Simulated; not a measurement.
# Charge state −2 of Zn_S in ZnS (F-43m), part 2 of 2

Wanted: the geometry of Zn_S at charge −2 in ZnS (F-43m), and the states that it brings. We take a cell of 54 host atoms with 1 S taken out and 1 Zn put in.

Plane-wave PAW DFT, r2SCAN and PBEsol; relaxation and single points of a defect supercell at fixed charge in a uniform background.

So far: Set-up; Relaxation, r2SCAN.

### 2. Relaxation, r2SCAN (continued)

Level of this step: plane-wave PAW DFT, r2SCAN; relaxation of all atoms of a defect supercell at fixed charge in a uniform background; PAW set soft_1.

Relaxation path (22 of 24):

```csv
step,energy less that of the first step (eV),largest force component (eV/Å)
1,0.0000,0.7961
2,-0.5535,0.4587
3,-0.7823,0.2898
4,-0.8038,0.1684
5,-0.8163,0.0344
6,-0.8180,0.0748
8,-0.8196,0.0265
9,-0.8223,0.0693
10,-0.8271,0.1068
11,-0.8331,0.1118
12,-0.8384,0.1355
13,-0.8400,0.1686
14,-0.8513,0.0655
15,-0.8537,0.1187
16,-0.8568,0.0605
17,-0.8605,0.0627
19,-0.8615,0.0935
20,-0.8673,0.0598
21,-0.8705,0.0269
22,-0.8705,0.0324
23,-0.8701,0.0428
24,-0.8710,0.0064
```

Relaxation steps 19, 23 were tried and not accepted.

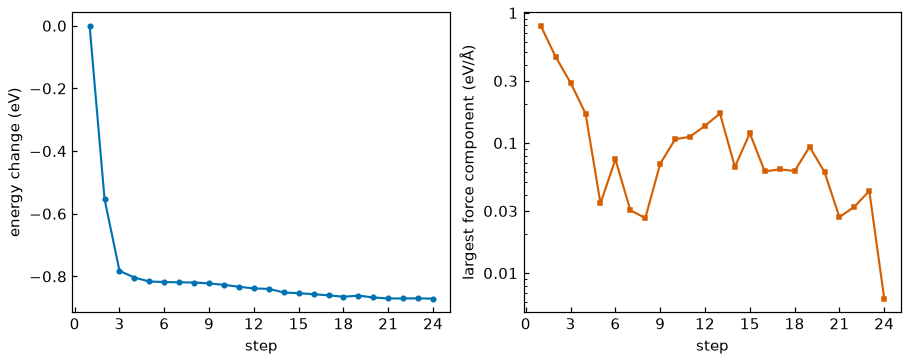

Energy and largest force along the relaxation.

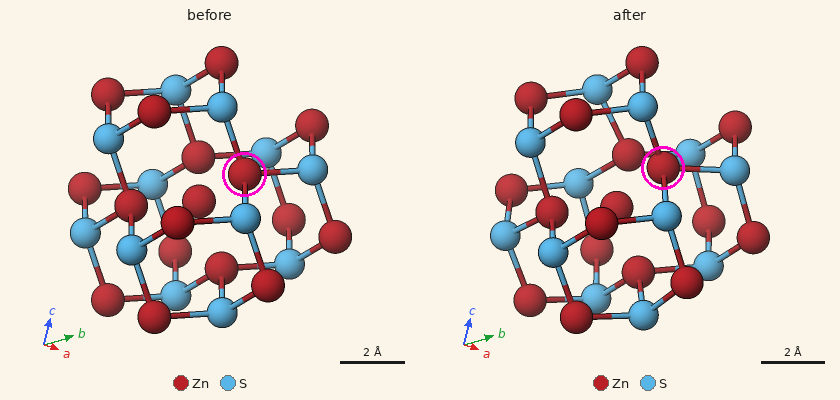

Before and after: the atoms that start within 5 Å of the centre. Zn35, which moves most, is ringed if it is among them.

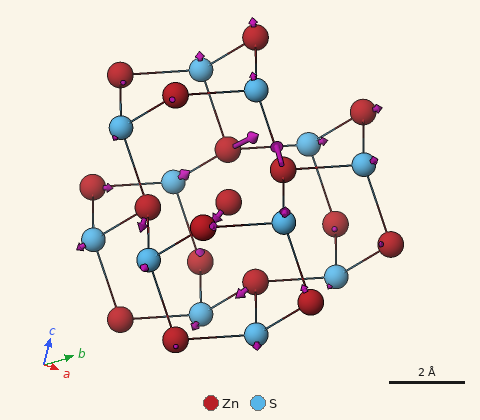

Displacements in the relaxation from the typed sites near the centre, exaggerated, the mean shift taken out; the longest in the cell stands for 0.55 Å.

The atoms that moved most (Å, from the sites as typed, ahead of the random displacement, the mean shift of all atoms taken out):

```csv
atom,dx,dy,dz,length
Zn35,0.228,-0.357,-0.356,0.554
Zn17,0.232,0.285,0.284,0.465
Zn10,-0.192,-0.030,-0.031,0.197
S46,0.121,0.102,0.102,0.189
Zn33,-0.173,0.033,-0.049,0.183
Zn29,-0.172,-0.049,0.033,0.182
S28,0.106,-0.084,-0.083,0.158
Zn53,-0.144,-0.001,-0.001,0.144
```

The largest force component ends at 0.0064 eV/Å, within the tolerance of 0.02 eV/Å. The energy fell by 0.87 eV, counted from the randomly displaced start.

Neighbours of Zn10 at the end:

| atom | distance (Å) |
| --- | --- |
| Zn29 | 2.276 |
| Zn33 | 2.276 |
| Zn35 | 2.283 |
| Zn17 | 2.296 |
| S46 | 3.637 |
| S28 | 3.749 |
| S4 | 3.772 |
| S8 | 3.773 |
| S22 | 3.806 |
| S26 | 3.806 |
| S14 | 3.811 |
| S6 | 3.811 |

### 3. Single point

Defect states can disperse in a cell of this size, so the energy is taken again at a 2×2×2 shifted mesh, on the relaxed structure. This run also reports how far each state near the gap is spread, and the spin density at the nuclei.

The sampling is now a 2×2×2 shifted mesh.

qm2_M2.point/input.yaml reads:

```yaml
crystal:
  checkpoint: "../qm2_M2.relax.run"
  host: checkpoint
total_charge: -2
basis:
  ecutwfc: 500
  xc_grid: 2
hamiltonian:
  xc: r2scan
  pseudopotentials: { kind: paw, paw: { folder: soft_1 } }
kpoints:
  mp_grid: { grid: [2, 2, 2], shift: [0.5, 0.5, 0.5] }
magnetization:
  spin_polarized: true
  initial_magnetization: 2
  spin_locking: { lock_magnetization: hard }
scf:
  occupations: { method: fermi_dirac, width: 0.01 }
  max_iter: 80
output:
  forces: true
  eigenvalues: true
  charged_corrections:
    epsilon: 6.09
    static_epsilon: 9.21
    defect_position: [0.25, 0.583333, 0.583333]
  eigenstates: { localisation: true }
  populations: true
  efg: {}
  band_densities: [{ bands: [v1, v1] }, { bands: [c1, c1] }]
  write_density: true
  write_potential: true
  volumetric_format: npy
  elf: true
checkpoint:
  read: "../qm2_M2.relax.run"
  write: "../qm2_M2.point.run"
  compress: false
  write_wavefunctions: false
  write_every: 100000
```

On the command line:

```sh
$ dft run input.yaml --threads 4 --pin off --max-ram 15073MiB --backend cpu --events-out ev --progress --plain --runs-dir out
```

Numbers of over 12 decimals in the logs are rounded to 6 here.

The log of the run:

```text
[...]
crystal.checkpoint: the structure is that of <dir>, a `relax` run, at its step 24: its result, under r2scan at a charge of -2 e; 54 atoms read, 0 with a starting moment; crystal.structure_sha256 for this input is
[...]
Crystal: 54 atoms, lattice volume = 1057.178 Å³
Basis set: ecut = 500 eV, 26813 PW (Γ), exchange–correlation on 180×180×180 points (8 copies of the dense FFT grid, shifted against one another)
Bands: 302, of which v1, the nominal top of the filled ones, is band 247 counted from 1 (246 counted from 0)
Symmetry: 1 space group operations
[...]
k-points: 4 of 8 (time reversal used)
[...]
Stability of the state it starts from, as read at its close in the collinear treatment: not read, because the mixer in use, unlike msr1, does not test its closes by its own steps (another_mixer); its run was given moments
Starting moments: Σ|m| = 2 μB on 54 of 54 sites; this step starts from the density that it was given
[...]
SCF iter  12: F=-116701.719299 eV  HF=-116701.719299 eV  |F-HF|=3.04e-9  |Δ(HF+E_count)|=   5.34e-8  Δρ=8.70e-7 (↑8.42e-7 ↓8.70e-7)  dr2=2.25e-8  dr2_τ=6.54e-11  dr2_m=1.93e-10  M=2.000 μB ∫|m|=2.137 μB  ethr=8.73e-12  ⟨swp⟩=8.6  Hψ=15429  notcnv=0
SCF 1 converged in 12 iterations: F = -116701.719299 eV  dr2 = 2.25e-8
[...]
this state was not tested for a lower state beside it, because the mixer in use, unlike msr1, does not test its closes by its own steps (another_mixer; see scf.mixing.algorithm and scf.lower_state_search)
SCF converged after 12 iterations
Magnetization: 2.0000 μB (248.0000 up, 246.0000 down)
Absolute magnetization: 2.1792 μB (∫|ρ↑−ρ↓|, with the PAW one-centre terms)
[...]
Per-site moments (μB) at R_I (Å): [(9.845486401481177e-5, 0.960589), (0.00136594, 0.964031), (-0.000218719, 0.957674), [... 51 left out ...]
Free energy (F): -116701.719299 eV
[...]
Internal energy: -116701.719299 eV  (E = F + TS)
E sigma→0 (E₀):  -116701.719299 eV
Fermi energy:    8.320187 (↑ 8.495728, ↓ 8.064139) eV
[...]
--- Forces (eV/Å), atoms counted from 1 ---
  atom   1  Zn     0.03352007     0.02017759     0.02009424
  atom   2  S     -0.00502799    -0.02231030    -0.02410045
  [... 3 atoms left out ...]
  atom   6  S     -0.04681143    -0.06677186     0.04311124
  [... 3 atoms left out ...]
  atom  10  Zn     0.01512733    -0.00339758    -0.00318228
  [... 1 atom left out ...]
  atom  12  S     -0.05231132    -0.04697650     0.02425314
  [... 1 atom left out ...]
  atom  14  S     -0.04776036     0.04282953    -0.06584216
  [... 2 atoms left out ...]
  atom  17  Zn    -0.00072141     0.04132598     0.04082412
  [... 10 atoms left out ...]
  atom  28  S      0.02744983     0.00250934    -0.00078494
  atom  29  Zn     0.00764217     0.07540090     0.06251082
  [... 3 atoms left out ...]
  atom  33  Zn     0.00782429     0.06264173     0.07520421
  [... 1 atom left out ...]
  atom  35  Zn     0.01384927     0.03700530     0.03596838
  [... 10 atoms left out ...]
  atom  46  S     -0.03707788    -0.09439688    -0.09523811
  [... 8 atoms left out ...]
  max |Σ_I F_I| component: 7.56e-4 eV/Å
--- PAW observables at the nuclei: V_zz in 10²¹ V/m², potentials from the cell's mean, atoms counted from 1 ---
  [... 10 lines on atoms farther from the defect left out ...]
  atom   6  S  V_zz =    -2.035650   η = 0.2367   by run symmetry: allowed
            electrostatic potential = -1632.838615 V   contact ρ = 19866.401534 e/Å³   contact ρ_s (e/Å³): all electrons +0.983432, valence +0.957775
  [... 6 lines on atoms farther from the defect left out ...]
  atom  10  Zn V_zz =    -9.620222   η = 0.3451   by run symmetry: allowed
[...]
atom  12  S  V_zz =    -3.038273   η = 0.2374   by run symmetry: allowed
[...]
atom  14  S  V_zz =    -2.035855   η = 0.2377   by run symmetry: allowed
[...]
atom  17  Zn V_zz =    +5.842604   η = 0.7146   by run symmetry: allowed
[...]
atom  28  S  V_zz =    -2.791424   η = 0.0786   by run symmetry: allowed
[...]
atom  29  Zn V_zz =    -3.768157   η = 0.9553   by run symmetry: allowed
[...]
atom  33  Zn V_zz =    -3.769340   η = 0.9559   by run symmetry: allowed
[...]
atom  35  Zn V_zz =    +6.606115   η = 0.6829   by run symmetry: allowed
[...]
atom  46  S  V_zz =    -1.906088   η = 0.0989   by run symmetry: allowed
[...]
--- Charged-cell corrections in eV (Makov–Payne, q = -2.000 e, ε = 6.090 of the electrons, 9.210 with the ions) ---
[...]
E_corr1          = +1.340772  (monopole, q²α_M/2εL)
  F Makov-Payne    = n/a  (the rows are of the electrons' constant alone; dft place-levels tells what screens the charge)
[...]
--- Band table (eV; the first three rows and the last of 8) ---
[...]
[... further k-points left out ...]
--- Löwdin populations: 54 sites ---
  site symbol       q [e]    m [muB]
     0     Zn     10.6839     0.0002
     1      S      7.1546     0.0011
  [... 3 atoms left out ...]
     5      S      7.1515     0.0415
  [... 3 atoms left out ...]
     9     Zn     11.4349     0.0197
  [... 1 atom left out ...]
    11      S      7.1678     0.0258
  [... 1 atom left out ...]
    13      S      7.1515     0.0415
  [... 2 atoms left out ...]
    16     Zn     11.1329     0.1830
  [... 10 atoms left out ...]
    27      S      7.1370     0.0279
    28     Zn     11.0206     0.1855
  [... 3 atoms left out ...]
    32     Zn     11.0206     0.1855
  [... 1 atom left out ...]
    34     Zn     11.1668     0.1854
  [... 10 atoms left out ...]
    45      S      7.1353     0.0307
  [... 8 atoms left out ...]
  spilling = 0.013042 (of n_electrons = 494.000000)
--- Band densities, each state counted as filled ---
  window                                       electrons  max residual (eV)  cut levels
  bands: [v1, v1]                    1.000000 + 1.000000             3.3e-4           0
  bands: [c1, c1]                    1.000000 + 1.000000             2.1e-4           0
```

The job ended after 7.6 min (4 threads of Arm Neoverse V2, shared host; peak memory 8.2 GiB).

Under r2SCAN at a 2×2×2 shifted mesh the largest force component on this structure is 0.10 eV/Å.

States next to the filling edge at the first k-point, on the run's own zero (eigenstates.tsv). The participation number counts the atoms that a state is spread over, of 54; bands count from 0.

| spin | band | energy (eV) | occupation | participation | largest share on | share |
| --- | --- | --- | --- | --- | --- | --- |
| down | 240 | 5.041 | 1.00 | 33.1 | S38 | 0.07 |
| down | 241 | 5.078 | 1.00 | 33.8 | S28 | 0.07 |
| down | 242 | 5.109 | 1.00 | 28.5 | S28 | 0.09 |
| down | 243 | 5.369 | 1.00 | 37.8 | S46 | 0.04 |
| down | 244 | 5.387 | 1.00 | 34.8 | S28 | 0.07 |
| down | 245 | 7.692 | 1.00 | 10.1 | Zn10 | 0.20 |
| down | 246 | 8.708 | 0.00 | 48.8 | Zn10 | 0.04 |
| down | 247 | 8.933 | 0.00 | 7.9 | Zn10 | 0.23 |
| down | 248 | 9.076 | 0.00 | 15.0 | Zn10 | 0.16 |
| down | 249 | 9.405 | 0.00 | 47.5 | Zn1 | 0.03 |
| down | 250 | 9.649 | 0.00 | 48.6 | Zn45 | 0.04 |
| up | 242 | 5.063 | 1.00 | 27.3 | S28 | 0.11 |
| up | 243 | 5.342 | 1.00 | 36.9 | S46 | 0.04 |
| up | 244 | 5.363 | 1.00 | 35.1 | S28 | 0.06 |
| up | 245 | 7.438 | 1.00 | 9.9 | Zn10 | 0.20 |
| up | 246 | 8.036 | 1.00 | 7.3 | Zn10 | 0.26 |
| up | 247 | 8.201 | 1.00 | 8.7 | Zn10 | 0.24 |
| up | 248 | 8.788 | 0.00 | 49.4 | Zn1 | 0.03 |
| up | 249 | 9.390 | 0.00 | 46.3 | Zn1 | 0.04 |
| up | 250 | 9.612 | 0.00 | 48.9 | Zn35 | 0.04 |
| up | 251 | 9.654 | 0.00 | 43.4 | Zn3 | 0.04 |
| up | 252 | 9.727 | 0.00 | 43.7 | Zn5 | 0.03 |

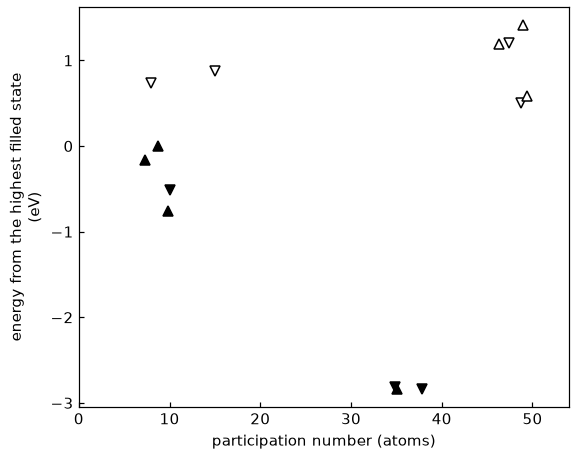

States next to the filling edge at the first k-point: energy against spread. Filled marks are occupied, open marks empty; triangles up and down are the spins.

Under r2SCAN at the first k-point of a 2×2×2 shifted mesh, the highest filled state is spin up, spread over 9 of 54 atoms, and the lowest empty one, 0.51 eV above it, is spin down, spread over 49 of 54 atoms.

Valence electrons by atom (Löwdin), nearest atoms first, with the excess over far atoms of the same element, which can also hold differences between inequivalent host sites (the log counts sites from 0):

```csv
atom,distance from the centre (Å),electrons,excess
Zn10,0.19,11.435,0.750
Zn35,2.11,11.167,0.482
Zn17,2.18,11.133,0.448
Zn29,2.39,11.021,0.336
Zn33,2.39,11.021,0.336
S46,3.67,7.135,-0.019
S28,3.70,7.137,-0.017
S6,3.81,7.151,-0.003
```

The largest moments in the atoms' spheres: Zn10 0.13, Zn29 0.07, Zn33 0.07, Zn35 0.07, Zn17 0.07, S14 0.04 μB.

Contact couplings A = (2/3) μ0 ge μB gN μN ρs / (2S h), for each element's most abundant magnetic isotope:

| atom | isotope | distance from the centre (Å) | contact spin density (e/Å³) | A (MHz) |
| --- | --- | --- | --- | --- |
| Zn35 | 67Zn | 2.11 | 8.67 | 180.1 |
| Zn17 | 67Zn | 2.18 | 8.37 | 173.8 |
| Zn33 | 67Zn | 2.39 | 7.89 | 163.9 |
| Zn29 | 67Zn | 2.39 | 7.89 | 163.9 |
| Zn53 | 67Zn | 5.84 | 2.27 | 47.1 |
| S46 | 33S | 3.67 | 1.72 | 43.6 |
| S28 | 33S | 3.70 | 1.54 | 39.1 |
| S14 | 33S | 3.81 | 0.983 | 25.0 |
| S6 | 33S | 3.81 | 0.983 | 25.0 |
| Zn19 | 67Zn | 5.87 | 0.719 | 14.9 |

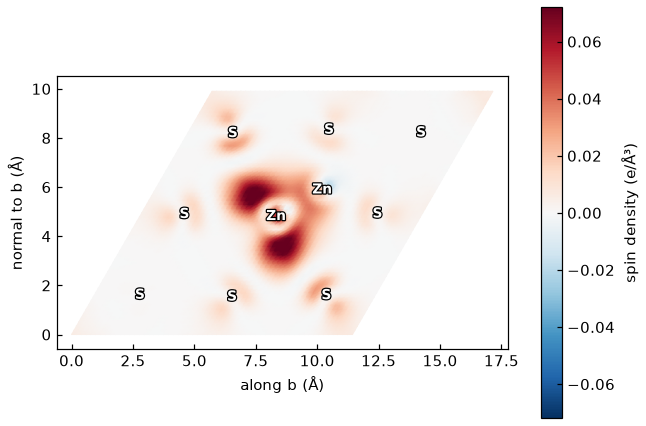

Spin density in the bc plane at fractional x = 0.250, through the centre, with atoms of S and Zn within 0.45 Å of it.

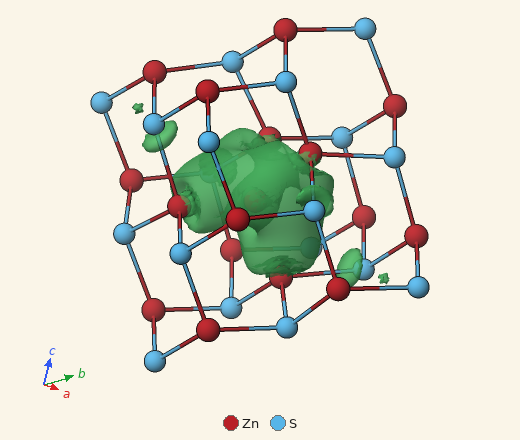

Surface of spin density = 0.021 e/Å³, which holds about 50 % of the integral of its size. Atoms within 5.5 Å of the centre are drawn.

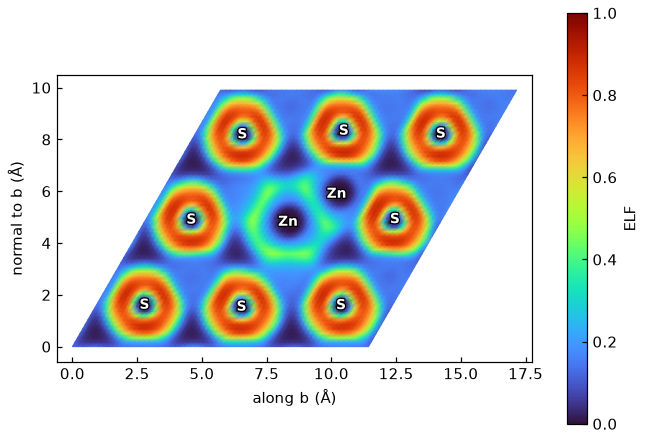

ELF in the bc plane at fractional x = 0.250, through the centre, with atoms of S and Zn within 0.45 Å of it. It is the smooth field of the valence electrons, not physical close to the nuclei.

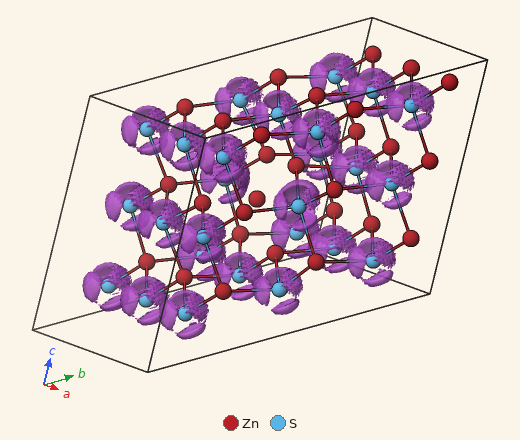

Surface of ELF = 0.84.

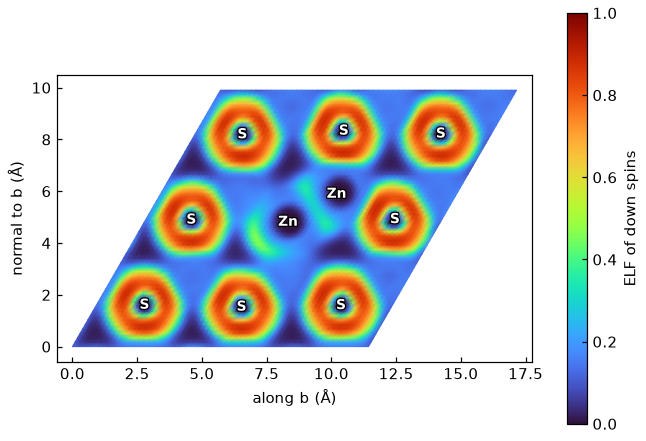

ELF of down spins in the bc plane at fractional x = 0.250, through the centre, with atoms of S and Zn within 0.45 Å of it. It is the smooth field of the valence electrons, not physical close to the nuclei.

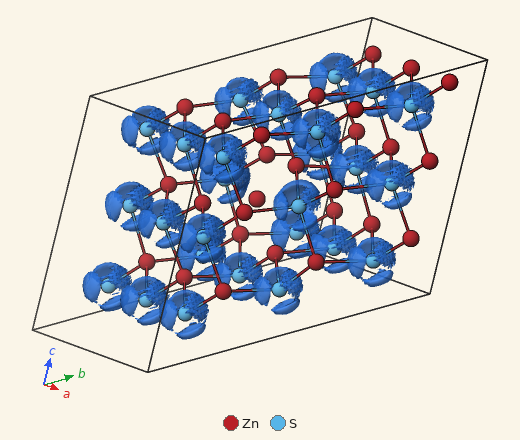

Surface of ELF of down spins = 0.84.

### 4. Single point, PBEsol

PBEsol on the same structure is run to see how far the result rests on the functional, though not on the errors that semilocal functionals share.

qm2_M2.pbesol/input.yaml reads:

```yaml
crystal:
  checkpoint: "../qm2_M2.relax.run"
  host: checkpoint
total_charge: -2
basis:
  ecutwfc: 420
  xc_grid: 2
hamiltonian:
  xc: pbesol
  pseudopotentials: { kind: paw, paw: { folder: soft_1 }, xc_functional: pbe }
kpoints:
  mp_grid: { grid: [2, 2, 2], shift: [0.5, 0.5, 0.5] }
magnetization:
  spin_polarized: true
  initial_magnetization: 2
  spin_locking: { lock_magnetization: hard }
scf:
  occupations: { method: fermi_dirac, width: 0.01 }
  max_iter: 80
output:
  forces: true
  eigenvalues: true
  charged_corrections:
    epsilon: 6.09
    static_epsilon: 9.21
    defect_position: [0.25, 0.583333, 0.583333]
checkpoint:
  write: "../qm2_M2.pbesol.run"
  compress: false
  write_wavefunctions: false
  write_every: 100000
```

The log of the run:

```text
[...]
Crystal: 54 atoms, lattice volume = 1057.178 Å³
Basis set: ecut = 420 eV, 20539 PW (Γ), exchange–correlation on 160×160×160 points (8 copies of the dense FFT grid, shifted against one another)
Bands: 302, of which v1, the nominal top of the filled ones, is band 247 counted from 1 (246 counted from 0)
Symmetry: 1 space group operations
[...]
k-points: 4 of 8 (time reversal used)
[...]
Starting moments: Σ|m| = 2 μB on 54 of 54 sites
[...]
SCF iter   1: F=—  HF=-114900.672588 eV  |F-HF|=—  |Δ(HF+E_count)|=         —  Δρ=1.57e-2 (↑1.57e-2 ↓1.43e-2)  dr2=2.02e1  dr2_m=1.30e-1  M=2.000 μB ∫|m|=2.041 μB  β_m=0.30  ethr=3.10e-3  ⟨swp⟩=6.8  Hψ=11430  notcnv=0  defer=230
[...]
[... 3 atoms left out ...]
  atom   6  S     -0.04395841    -0.09790425     0.07205136
  [... 3 atoms left out ...]
  atom  10  Zn    -0.08899494    -0.01341049    -0.01321231
  [... 1 atom left out ...]
  atom  12  S     -0.08533005    -0.08368674     0.01231646
  [... 1 atom left out ...]
  atom  14  S     -0.04481851     0.07175807    -0.09701268
  [... 2 atoms left out ...]
  atom  17  Zn     0.12517173    -0.03623281    -0.03671844
  [... 10 atoms left out ...]
  atom  28  S      0.03318741    -0.08882272    -0.09184190
  atom  29  Zn    -0.06793634     0.17488482    -0.04417309
  [... 3 atoms left out ...]
  atom  33  Zn    -0.06776651    -0.04404595     0.17470094
  [... 1 atom left out ...]
  atom  35  Zn     0.15135267     0.10880113     0.10780619
  [... 10 atoms left out ...]
  atom  46  S     -0.03045369     0.00678914     0.00604717
  [... 8 atoms left out ...]
  max |Σ_I F_I| component: 3.62e-6 eV/Å
[...]
E_corr1          = +1.340772  (monopole, q²α_M/2εL)
[...]
--- Band table (eV; the first three rows and the last of 8) ---
[...]
[... further k-points left out ...]
[key lines of the parts left out:]
SCF converged after 12 iterations
Magnetization: 2.0000 μB (248.0000 up, 246.0000 down)
Free energy (F): -114896.011936 eV
Fermi energy:    8.093185 (↑ 8.260698, ↓ 7.808980) eV
```

It took 3.4 min on 4 threads; peak memory 6 GiB.

Under PBEsol at a 2×2×2 shifted mesh the largest force component on this structure is 0.17 eV/Å, so it isn't at rest in these settings.

The largest moments in the atoms' spheres: Zn10 0.12, Zn29 0.07, Zn33 0.07, Zn35 0.06, Zn17 0.06, S14 0.04 μB.

From the caveats of place-levels on the r2SCAN run of this state at a 2×2×2 shifted mesh, each cut to its opening words:

- charge −2 (2 μB): its alignment with the host at atomic sites is doubtful: the mean over the far sites moves by +0.1253 eV from their farther parts to their nearer, more than [...]
- charge −2 (2 μB): flagged: stability check not made

### 5. Summary of results

```json
{"charge": "−2", "total moment": "2.00 μB, locked in the input", "energy over the lowest state of this charge, uncorrected": "0.18 eV", "energy gained in the first finished relaxation of this state as set up": "0.87 eV, from the randomly displaced start", "largest displacement from the ideal sites (r2SCAN)": "0.55 Å", "neighbours of Zn10 (r2SCAN)": "Zn 2.28, Zn 2.28, Zn 2.28, Zn 2.30, S 3.64, S 3.75, S 3.77, S 3.77, S 3.81, S 3.81 Å", "move of Zn10 off its site": "0.20 Å", "highest filled state at the first k-point": "spin up, spread over 9 of 54 atoms", "lowest empty state at the first k-point": "0.51 eV above it, spin down, spread over 49 of 54 atoms"}
```

**Reading.** At charge −2 the cell relaxes by 0.87 eV from its start (a figure that depends in part on that start) in its first finished relaxation; after the last one (r2SCAN) atoms stand up to 0.55 Å from the ideal sites; at the first k-point the highest filled state is spread over 9 of 54 atoms and the lowest empty one lies 0.51 eV above it. place-levels (r2SCAN) holds charge −2 at 0 μB (lowest) and 2 μB (0.19 eV over the lowest), and puts (−1/−2) at 2.93 eV (with band filling) above the valence top, with a gap of 2.70 eV. Another run of this charge, with another spin or start, lies 0.18 eV lower under r2SCAN at a 2×2×2 shifted mesh, a margin that sampling or further relaxation can turn. The energy fell by 0.871 eV from the randomly displaced start; against the sites as typed, Zn35 ends farthest off, by 0.55 Å, once the mean shift is taken out. Keep in mind: r2SCAN makes the gap too small and tends to spread out bound carriers.

[Logs are printed without paths, hosts, clocks, repeated set-up lines and the standing remarks that a program may print on its own settings, such as how far it seeks lower states.]

[Hosts, paths, dates, database ids (printed as entryN), source tags and the programs' standing remarks are cut or masked in the printed files.]

[A defect's name tells the site on which it was built; relaxed atoms can leave that site.]

[For some hosts the program warned that the k-mesh of the response run may be too coarse for force constants and the static dielectric constant; such warnings are not shown here.]
